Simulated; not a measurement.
System: TiAl (Pm-3m), space group Pm-3m.

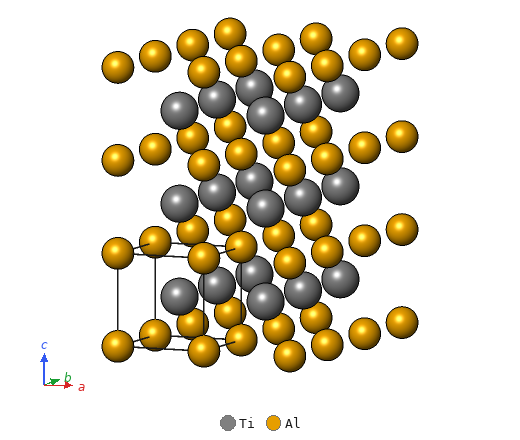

The structure (titanium grey, aluminium orange). 2×3×3 cells are drawn. Some periodic images of atoms are drawn too.

```xyz
2
Lattice="3.1869 0.0000 0.0000 0.0000 3.1869 0.0000 0.0000 0.0000 3.1869" Properties=species:S:1:pos:R:3 pbc="T T T"
Ti    1.5935    1.5935    1.5935
Al    0.0000    0.0000    0.0000
```

Level of theory: DFT PBEsol, scalar-relativistic, plane waves, PAW; PAW set soft_1. Run with cutoff 420 eV, 16×16×16 k-mesh, 4×4×4 q-mesh, Methfessel-Paxton occupations, smearing width 0.2 eV, volume 1.03 of the rest volume, PAW set soft 1. With no gap, or one that is small against the smearing, the frequencies hang on the k mesh and the smearing, most of all near Kohn anomalies. The phonon runs are without spin polarisation, although the cell has an odd electron count. The PAW files were made for PBE and serve the other functionals too.

Patterns of degenerate modes are one choice out of their space.

The database entry behind the starting cell lists a temperature of 1381 K, so it need not match the best structure at ambient conditions.

Question: What does the calculation give for the vibrational modes at Γ?

2 atoms give 6 modes, of which three are translations at zero and 3 are optical. In the optical mode the centre of mass rests, so Al takes the share M(Ti)/(M(Al) + M(Ti)) = 64 % of the kinetic energy. The highest mode in this list at Γ, 308.0 cm⁻¹, has its largest share on Al (64 % of the kinetic energy).

The modes at Γ (shares of kinetic energy by element, %):

```
mode  frequency (cm⁻¹)  symmetry  Ti %  Al %
   1               0.0  acoustic    64    36
   2               0.0  acoustic    64    36
   3               0.0  acoustic    64    36
   4             308.0       T1u    36    64
   5             308.0       T1u    36    64
   6             308.0       T1u    36    64
```

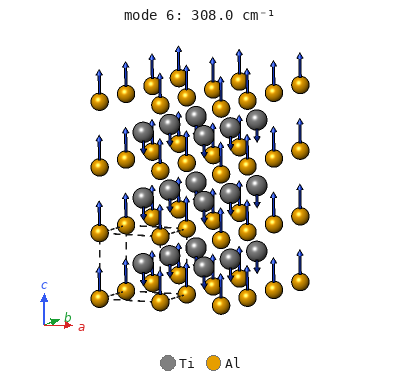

Displacement patterns of mode 6 at Γ; arrows are exaggerated. 2×3×3 cells are drawn.

The run (DFPT phonons, PBEsol, TiAl, 2 atoms, k-mesh 16×16×16, cutoff 420 eV, q-mesh 4×4×4) took 5.5 min on 4 threads of Arm Neoverse V1, shared host.

[Logs are printed without paths, hosts, clocks, repeated set-up lines and the standing remarks that a program may print on its own settings, such as how far it seeks lower states.]

[Hosts, paths, dates, database ids (printed as entryN), source tags and the programs' standing remarks are cut or masked in the printed files.]
